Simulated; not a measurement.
**Formation energy and levels of the vacancy V_Ga (site 2) in Ga2O3 (C2/m)**

Charge states of V_Ga (site 2) in Ga2O3 (C2/m), set against the band edges. Model: a cell of 120 host atoms with 1 Ga taken out.

Method: place-levels on r2SCAN runs: charge-transition levels and formation energies with image-charge correction and potential alignment at the atomic sites; PAW set soft_1.

**Measured values to reproduce.**

For Ga2O3, monoclinic beta ((100) platelet, literature value), “Theoretical and experimental investigation of optical absorption anisotropy in beta-Ga2O3” (2015, arxiv:1511.02601) quotes earlier work: band gap (optical absorption edge, E parallel to c, earlier work of 1997) 4.52 eV [Literature absorption edge quoted from earlier work; temperature and doping not stated].

This is a report of a sequence of runs, with most program output left out.

In doubt: warnings of the run leave room for a lower electronic state (in some of the runs), so energies may not be the lowest and differences between runs may mislead.

### Step 1. The structure

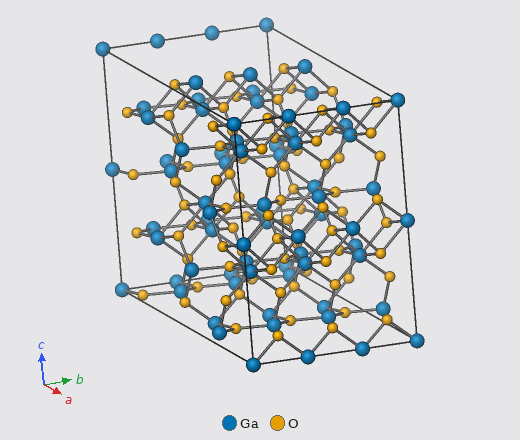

The starting structure, seen slightly off an axis (gallium blue, oxygen orange). Bonds to atoms that aren't drawn are left out. Some periodic images of atoms are drawn too.

The cell holds 119 atoms: 47 Ga and 72 O. Cell: a = 12.253 Å, b = 9.117 Å, c = 11.616 Å, α = 90.0°, β = 103.8°, γ = 90.0°. It derives from Ga2O3 (space group C2/m). Nearest the centre at fractional (0.341, 0.667, 0.343): O89 at 1.94 Å, O59 at 1.94 Å, O98 at 1.94 Å, O94 at 2.01 Å, O53 at 2.08 Å, O92 at 2.08 Å, Ga41 at 3.04 Å, Ga1 at 3.04 Å.

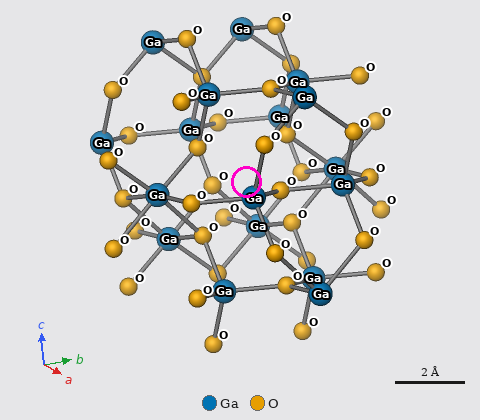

The atoms within 5 Å of the centre. A ring marks the centre wherever it is empty.

The host's dielectric constants go in as inputs: (4.07, 4.18, 4.18) for the electrons alone, principal values (10.78, 10.83, 13.86) with the ions, computed on the host (DFPT, PBEsol, on the r2SCAN cell), and a cell off the functional's own equilibrium shifts the ionic part.

The cell's shortest repeat is 9.1 Å.

### Step 2. The runs of each charge state

A transition level is the Fermi level at which two charge states cost the same, so each charge needs its own total energy, at its own relaxed structure.

Random displacements of about 0.05 Å break the site symmetry at the start, so that the relaxation can reach a distorted minimum if there is one. Forces are taken at one point at (¼, ¼, ¼). The cell holds 3 electrons more than the neutral one, with a uniform background that keeps it neutral on the whole.

The sampling was tested on the host first: at the k-points planned (1x1x1 shifted 0.25 0.25 0.25) its energy lies 0.000 eV an atom from the dense-mesh value, under the bound of 0.02 eV set for this test; that bounds the host's error, not the defect's.

One state's input; the others differ in charge, spin, start and seed, and in occupations where the table says so.

File qm3.relax/input.yaml:

```yaml
crystal:
  lattice:
    - [12.25319083, 0.0, -0.00523009]
    - [0.0, 3.03896096, 0.0]
    - [-1.38346229, 0.0, 5.64095242]
  atoms:
    - { symbol: Ga, position: [0.34129147, 0.0, 0.68554557] }
    - { symbol: Ga, position: [0.84129147, 0.5, 0.68554557] }
    - { symbol: Ga, position: [0.15870853, 0.5, 0.31445443] }
    - { symbol: Ga, position: [0.65870853, 0.0, 0.31445443] }
    - { symbol: Ga, position: [0.4094761, 0.5, 0.2051927] }
    - { symbol: Ga, position: [0.9094761, 0.0, 0.2051927] }
    - { symbol: Ga, position: [0.0905239, 0.0, 0.7948073] }
    - { symbol: Ga, position: [0.5905239, 0.5, 0.7948073] }
    - { symbol: O, position: [0.003746, 0.5, 0.74380369] }
    - { symbol: O, position: [0.503746, 0.0, 0.74380369] }
    - { symbol: O, position: [0.496254, 0.0, 0.25619631] }
    - { symbol: O, position: [0.996254, 0.5, 0.25619631] }
    - { symbol: O, position: [0.32666853, 0.5, 0.43647625] }
    - { symbol: O, position: [0.82666853, 0.0, 0.43647625] }
    - { symbol: O, position: [0.17333147, 0.0, 0.56352375] }
    - { symbol: O, position: [0.67333147, 0.5, 0.56352375] }
    - { symbol: O, position: [0.16419004, 0.0, 0.10911846] }
    - { symbol: O, position: [0.66419004, 0.5, 0.10911846] }
    - { symbol: O, position: [0.33580996, 0.5, 0.89088154] }
    - { symbol: O, position: [0.83580996, 0.0, 0.89088154] }
  supercell: [1, 3, 2]
  defects: [{ vacancy: 80 }]
total_charge: -3
basis:
  ecutwfc: 500
  xc_grid: 2
hamiltonian:
  xc: r2scan
  pseudopotentials: { kind: paw, paw: { folder: soft_1 } }
kpoints:
  mp_grid: { grid: [1, 1, 1], shift: [0.25, 0.25, 0.25] }
scf:
  occupations: { method: fixed }
  max_iter: 80
output:
  forces: true
  charged_corrections:
    epsilon: [4.07, 4.18, 4.18]
    static_epsilon: [[11.02, 0.0, -0.83], [0.0, 10.83, 0.0], [-0.83, 0.0, 13.62]]
relax:
  f_tol: 0.02
  max_steps: 80
  random_displacement: { amplitude: 0.05, seed: 1620 }
checkpoint:
  write: "../qm3.relax.run"
  compress: false
  write_wavefunctions: true
  write_every: 100000
```

Launch:

```bash
dft run input.yaml --threads 32 --pin off --max-ram 56524MiB --backend cuda --events-out ev --progress --plain --runs-dir out --max-vram 78GiB
```

The relaxed structure is kept and the sampling changed to a 2×2×2 shifted mesh.

The run of this state that the levels use, under r2SCAN:

File qm3.point/input.yaml:

```yaml
crystal:
  checkpoint: "../qm3.relax.run"
  host: checkpoint
total_charge: -3
basis:
  ecutwfc: 500
  xc_grid: 2
hamiltonian:
  xc: r2scan
  pseudopotentials: { kind: paw, paw: { folder: soft_1 } }
kpoints:
  mp_grid: { grid: [2, 2, 2], shift: [0.5, 0.5, 0.5] }
scf:
  occupations: { method: fermi_dirac, width: 0.01 }
  max_iter: 80
output:
  forces: true
  eigenvalues: true
  charged_corrections:
    epsilon: [4.07, 4.18, 4.18]
    static_epsilon: [[11.02, 0.0, -0.83], [0.0, 10.83, 0.0], [-0.83, 0.0, 13.62]]
    defect_position: [0.341291, 0.666667, 0.342773]
  eigenstates: { localisation: true }
  populations: true
checkpoint:
  read: "../qm3.relax.run"
  write: "../qm3.point.run"
  compress: false
  write_wavefunctions: false
  write_every: 100000
```

Relaxations under r2SCAN at one point at (¼, ¼, ¼); times on 1 × NVIDIA GB200 with 32 threads of Arm Neoverse V2, shared host:

```csv
charge,moment (μB),occupations,outcome,steps,largest displacement against the far atoms (Å),time
−3,0,fixed,converged,5,0.40,8.2 s
−2,1,fixed,converged,9,0.36,33 s
−1,0,fixed,not converged,2,-,11 s
−1,0,fermi-dirac,converged,7,0.35,19 s
−1,2,fixed,converged,9,0.32,35 s
0,1,fixed,converged,11,0.41,42 s
0,3,fixed,converged,12,0.41,41 s
+1,0,fixed,not converged,-,-,7.3 s
+1,0,fermi-dirac,converged,7,0.34,17 s
+1,2,fixed,converged,9,0.40,54 s
```

Single points under r2SCAN at a 2×2×2 shifted mesh; times on 1 × NVIDIA GB200 with 32 threads of Arm Neoverse V2, shared host:

```csv
charge,moment (μB),occupations,outcome,time
−3,0,fermi-dirac,converged,9.2 s
−2,1,fermi-dirac,converged,24 s
−1,0,fermi-dirac,converged,9.7 s
−1,2,fermi-dirac,converged,20 s
0,1,fermi-dirac,converged,19 s
0,3,fermi-dirac,converged,20 s
+1,0,fermi-dirac,converged,10 s
+1,2,fermi-dirac,converged,17 s
```

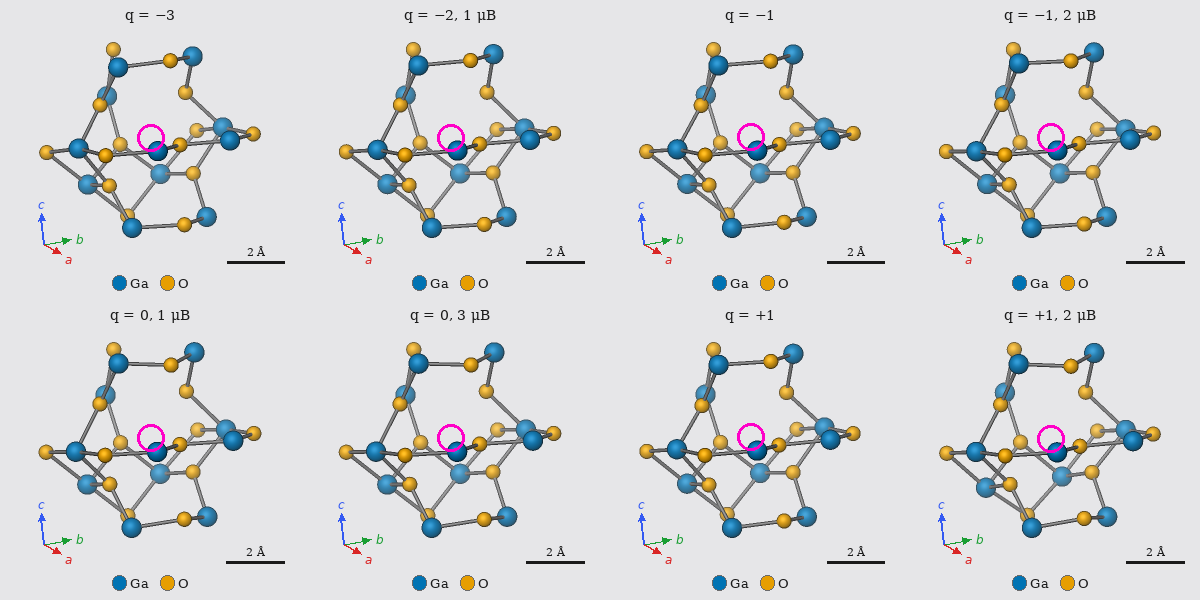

The structures near the centre after relaxation with r2SCAN, by charge. A ring marks the centre wherever it is empty.

Distances (Å) from the ideal centre to the nearest atoms after relaxation with r2SCAN:

```csv
charge,moment (μB),1.,2.,3.,4.,5.,6.
−3,0,O 2.01,O 2.21,O 2.25,O 2.25,O 2.28,O 2.29
−2,1,O 1.98,O 2.18,O 2.25,O 2.25,O 2.27,O 2.28
−1,0,O 1.96,O 2.18,O 2.22,O 2.23,O 2.28,O 2.29
−1,2,O 1.93,O 2.18,O 2.21,O 2.21,O 2.25,O 2.26
0,1,O 1.96,O 2.17,O 2.22,O 2.22,O 2.27,O 2.28
0,3,O 1.95,O 2.16,O 2.22,O 2.23,O 2.27,O 2.28
+1,0,O 1.93,O 2.18,O 2.20,O 2.22,O 2.28,O 2.29
+1,2,O 1.96,O 2.18,O 2.20,O 2.21,O 2.25,O 2.26
```

### Step 3. place-levels, r2SCAN

A charged cell interacts with its images and the background, and its potential has another zero than the host's. place-levels removes the first by a point-charge model, screened by the static dielectric constant since the ions have relaxed around the charge, and the second by comparing potentials at atoms far from the defect.

The host is a run of the defect-free crystal in the same cutoffs, grids and k-points, so that basis and sampling errors cancel in part in the differences. Its band edges come from a run of the primitive cell that searches the zone for them. The host is run in a cell of 20 atoms on a matching mesh. Chemical potentials are energies per atom of Ga (alpha-Ga (Cmce)), run with the same functional and cutoff.

File levels.point.yaml:

```yaml
host:
  run: host.point.run
  levels_from: { run: edges.point.run }
states: [qm3.point.run, qm2_M1.point.run, qm1.point.run, qm1_M2.point.run, q0_M1.point.run, q0_M3.point.run, qp1.point.run, qp1_M2.point.run]
geometry_from:
  qm3.point.run: qm3.relax.run
  qm2_M1.point.run: qm2_M1.relax.run
  qm1.point.run: qm1.relax_smeared.run
  qm1_M2.point.run: qm1_M2.relax.run
  q0_M1.point.run: q0_M1.relax.run
  q0_M3.point.run: q0_M3.relax.run
  qp1.point.run: qp1.relax_smeared.run
  qp1_M2.point.run: qp1_M2.relax.run
  host.point.run: host.relax.run
chemical_potentials:
  Ga:
    energy: -3790.270342
    dataset: <sha256 of the dataset>
epsilon: [4.07, 4.18, 4.18]
static_epsilon:
  - [11.02, 0.0, -0.83]
  - [0.0, 10.83, 0.0]
  - [-0.83, 0.0, 13.62]
vertical:
  - { from: qm3.point.run, to: qm3.point_neutral.run }
  - { from: qm2_M1.point.run, to: qm2_M1.point_neutral.run }
  - { from: qm1.point.run, to: qm1.point_neutral.run }
  - { from: qm1_M2.point.run, to: qm1_M2.point_neutral.run }
  - { from: qp1.point.run, to: qp1.point_neutral.run }
  - { from: qp1_M2.point.run, to: qp1_M2.point_neutral.run }
```

Launch:

```bash
dft place-levels levels.point.yaml -- --threads 32 --pin off --max-ram 56524MiB --backend cuda --max-vram 78GiB
```

It took 1.1 s on 32 threads of Arm Neoverse V2, shared host.

Under r2SCAN the gap is 3.04 eV, (+1/0) 0.14, (0/−1) 0.56, (−1/−2) 1.02, (−2/−3) 1.44 eV.

Levels between the charges placed, in eV above the valence top:

```csv
,gap (eV),(+1/0),(0/−1),(−1/−2),(−2/−3)
r2SCAN,3.04,0.14,0.56,1.02,1.44
```

Corrections by state:

```csv
charge,moment (μB),image terms and alignment (eV),band filling (eV),ε used,"over the lowest of its charge, as the program ranks them, band filling apart (eV)"
+1,2.0,-0.086,-,"principal values (10.78, 10.83, 13.86)",0.000
0,3.0,0.041,-,-,0.000
−1,2.0,0.424,-,"principal values (10.78, 10.83, 13.86)",0.000
−2,1.0,1.068,-,"principal values (10.78, 10.83, 13.86)",0.000
−3,0.0,1.974,-,"principal values (10.78, 10.83, 13.86)",0.000
+1,0.0,-0.195,-,"principal values (10.78, 10.83, 13.86)",1.148
0,1.0,0.043,-,-,0.015
−1,0.0,0.405,-,"principal values (10.78, 10.83, 13.86)",0.589
```

The charged structures listed were also run neutral, and place-levels reads from each pair, by the potential or the spins, how wide the charge is by which they differ; that can be the carrier of either run.

```csv
charge,rms radius (Å),spread where it is widest against the cell (Å),wide from (Å),reading
+1,2.6,1.61,1.58,wide
−1,4.0,2.73,2.06,wide
−2,4.3,2.35,1.58,wide
−3,4.5,2.48,1.58,wide
```

The neutral runs of these pairs need not share the spin of the lowest neutral state, and very wide values only mean spread over the cell.

From the program's caveats on the states, each cut to its opening words:

- charge +1 (2 μB): it parts from the run at its places by a charge that spreads by about 1.6 Å along one vector (1.6 Å or more is wide), by its potential at epsilon [4.07, 4.18, [...]
- charge +1 (2 μB), 0 (3 μB), −1 (2 μB), −2 (1 μB), 0 (1 μB): flagged: stability check not made
- charge −1 (2 μB): it parts from the run at its places by a charge that spreads by about 2.7 Å along one vector (2.1 Å or more is wide), by its potential at epsilon [4.07, 4.18, [...]
- charge −2 (1 μB): it parts from the run at its places by a charge that spreads by about 2.4 Å along one vector (1.6 Å or more is wide), by its potential at epsilon [4.07, 4.18, [...]
- charge −2 (1 μB): its displacements don't fall off away from the defect: farther atoms stand 0.015 Å off the host's places
- charge −3: it parts from the run at its places by a charge that spreads by about 2.5 Å along one vector (1.6 Å or more is wide), by its potential at epsilon [4.07, 4.18, [...]
- charge −3: its displacements don't fall off away from the defect: farther atoms stand 0.027 Å off the host's places
- charge +1: it parts from the run at its places by a charge that spreads by about 4 Å along one vector (2.1 Å or more is wide), by its potential at epsilon [4.07, 4.18, [...]
- charge +1: its displacements don't fall off away from the defect: farther atoms stand 0.012 Å off the host's places
- charge −1: it parts from the run at its places by a charge that spreads by about 2.1 Å along one vector (1.6 Å or more is wide), by its potential at epsilon [4.07, 4.18, [...]
- charge −1: its displacements don't fall off away from the defect: farther atoms stand 0.014 Å off the host's places

Chemical potentials of the elements' reference phases, run alike. Formation energy by charge state (elemental references; gap 3.04 eV):

```csv
charge,at valence top (eV),at conduction bottom (eV),correction included (eV)
+1,10.27,13.31,-0.09
0,10.42,10.42,0.04
−1,10.97,7.94,0.42
−2,11.99,5.92,1.07
−3,13.43,4.33,1.97
```

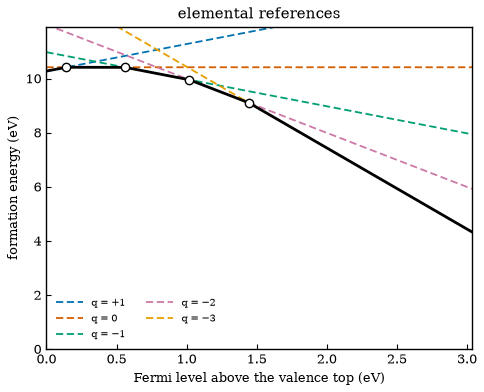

Formation energy against Fermi level; the thick line follows the lowest charge state and circles mark the transition levels.

Charge transition levels, in eV, zero at the valence-band top of the host:

```csv
,conduction bottom,valence top
V_Ga2,3.04,0.00
```

```csv
,level,energy (eV)
V_Ga2,(+1/0),0.14
V_Ga2,(0/−1),0.56
V_Ga2,(−1/−2),1.02
V_Ga2,(−2/−3),1.44
```

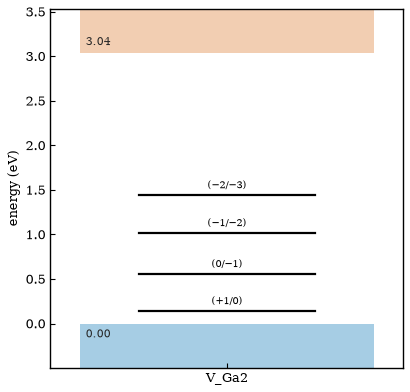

Charge transition levels. Shaded: valence and conduction bands.

### Step 4. Levels against the band edges, PBEsol

PBEsol on the same structure is run to see how far the result rests on the functional, though not on the errors that semilocal functionals share; the sampling changes too, to one point at (¼, ¼, ¼), so differences hold both changes.

File qm3.pbesol/input.yaml:

```yaml
crystal:
  checkpoint: "../qm3.relax.run"
  host: checkpoint
total_charge: -3
basis:
  ecutwfc: 420
  xc_grid: 2
hamiltonian:
  xc: pbesol
  pseudopotentials: { kind: paw, paw: { folder: soft_1 }, xc_functional: pbe }
kpoints:
  mp_grid: { grid: [1, 1, 1], shift: [0.25, 0.25, 0.25] }
scf:
  occupations: { method: fermi_dirac, width: 0.01 }
  max_iter: 80
output:
  forces: true
  eigenvalues: true
  charged_corrections:
    epsilon: [4.07, 4.18, 4.18]
    static_epsilon: [[11.02, 0.0, -0.83], [0.0, 10.83, 0.0], [-0.83, 0.0, 13.62]]
    defect_position: [0.341291, 0.666667, 0.342773]
checkpoint:
  write: "../qm3.pbesol.run"
  compress: false
  write_wavefunctions: false
  write_every: 100000
```

Wall time 2.6 s (1 × NVIDIA GB200 with 32 threads); peak memory 1.4 GiB; 5.3 s of CPU time.

File levels.pbesol.yaml:

```yaml
host:
  run: host.pbesol.run
  levels_from: { run: edges.pbesol.run }
states: [qm3.pbesol.run, qm2_M1.pbesol.run, qm1.pbesol.run, qm1_M2.pbesol.run, q0_M1.pbesol.run, q0_M3.pbesol.run, qp1.pbesol.run, qp1_M2.pbesol.run]
geometry_from:
  qm3.pbesol.run: qm3.relax.run
  qm2_M1.pbesol.run: qm2_M1.relax.run
  qm1.pbesol.run: qm1.relax_smeared.run
  qm1_M2.pbesol.run: qm1_M2.relax.run
  q0_M1.pbesol.run: q0_M1.relax.run
  q0_M3.pbesol.run: q0_M3.relax.run
  qp1.pbesol.run: qp1.relax_smeared.run
  qp1_M2.pbesol.run: qp1_M2.relax.run
  host.pbesol.run: host.relax.run
chemical_potentials:
  Ga:
    energy: -3743.205341
    dataset: <sha256 of the dataset>
```

Launch:

```bash
dft place-levels levels.pbesol.yaml -- --threads 32 --pin off --max-ram 56524MiB --backend cuda --max-vram 78GiB
```

It took 0.66 s on 32 threads.

Under PBEsol the gap is 2.28 eV, (+1/0) -0.14 (outside the gap), (0/−1) 0.29, (−1/−2) 0.62, (−2/−3) 1.24 eV; the stage before (r2SCAN, at other k-points) gave a gap of 3.04 eV and levels within 0.40 eV of these.

### Step 5. The ladder

Levels between neighbouring charges, in eV above each run's own valence top:

```csv
,gap (eV),(+1/0),(0/−1),(−1/−2),(−2/−3),GPU time a state at this stage (restarts are quicker than cold starts)
"r2SCAN, 2×2×2 shifted mesh",3.04,0.14,0.56,1.02,1.44,16 s
"PBEsol on r2SCAN structures, (¼, ¼, ¼)",2.28,-0.14,0.29,0.62,1.24,3.3 s
```

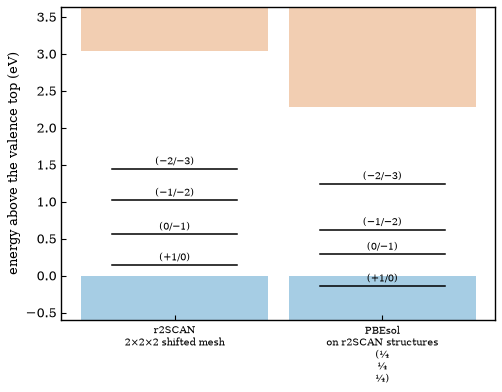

Levels between stable charges at each rung, each against its own band edges (shaded).

### Step 6. Outcome

| Quantity | Value |
| --- | --- |
| gap of the host | 3.04 eV (r2SCAN) |
| level (plus 1/0) | 0.14 eV above the valence top |
| level (0/minus 1) | 0.56 eV above the valence top |
| level (minus 1/minus 2) | 1.02 eV above the valence top |
| level (minus 2/minus 3) | 1.44 eV above the valence top |
| lowest of the charges placed, just above the valence top (0.02 eV) | +1 |
| lowest of the charges placed, just below the conduction bottom (0.02 eV) | −3 |
| lowest formation energy at mid-gap of the charges run, elemental references | 8.88 eV |

What this shows: Of the charges placed (−3, −2, −1, 0 and +1), the lowest changes at 0.14 eV (+1/0), 0.56 eV (0/−1), 1.02 eV (−1/−2) and 1.44 eV (−2/−3) above the valence top, in a gap of 3.04 eV. (+1/0) lies 0.14 eV from a band edge, less than the doubt on such levels. Charges above +1 and below −3 were not placed, so these runs say nothing of levels that involve them. States placed: +1 at 2 μB and 0 μB; 0 at 3 μB and 1 μB; −1 at 2 μB and 0 μB; −2 at 1 μB; −3 at 0 μB. Other spin states or structures, where not listed, weren't placed. Corrections reach 2.0 eV, so the cell is small for these charges and their levels are rough. Limits: r2SCAN makes the gap too small and tends to spread out bound carriers; where a gas molecule sets a chemical potential or the host's formation energy, its binding is uncorrected.

Calculation against experiment:

| quantity | measured | PBEsol | r2SCAN |
| --- | --- | --- | --- |
| band gap (least gap of the host; the measured gap is an optical one, which needn't be the least gap) (eV) | 4.52 | 2.28 (-2.24 eV) | 3.04 (-1.48 eV) |

Measured values from arxiv:1511.02601 (2015).

How well it matches: For the band gap, of the levels listed nearest comes r2SCAN (-1.48 eV) and farthest PBEsol (-2.24 eV). Local and semilocal functionals usually give gaps below the measured ones. An optical gap can lie under the band gap by the exciton's binding. Zero-point and thermal motion shift the measured gap.

[Logs are printed without paths, hosts, clocks, repeated set-up lines and the standing remarks that a program may print on its own settings, such as how far it seeks lower states.]

[Hosts, paths, dates, database ids (printed as entryN), source tags and the programs' standing remarks are cut or masked in the printed files.]

[Where a table of states has a column of steps, it counts the stored structures, which are thinned; the runs took as many ionic steps or more.]

[A defect's name tells the site on which it was built; relaxed atoms can leave that site.]

[For some hosts the program warned that the k-mesh of the response run may be too coarse for force constants and the static dielectric constant; such warnings are not shown here.]
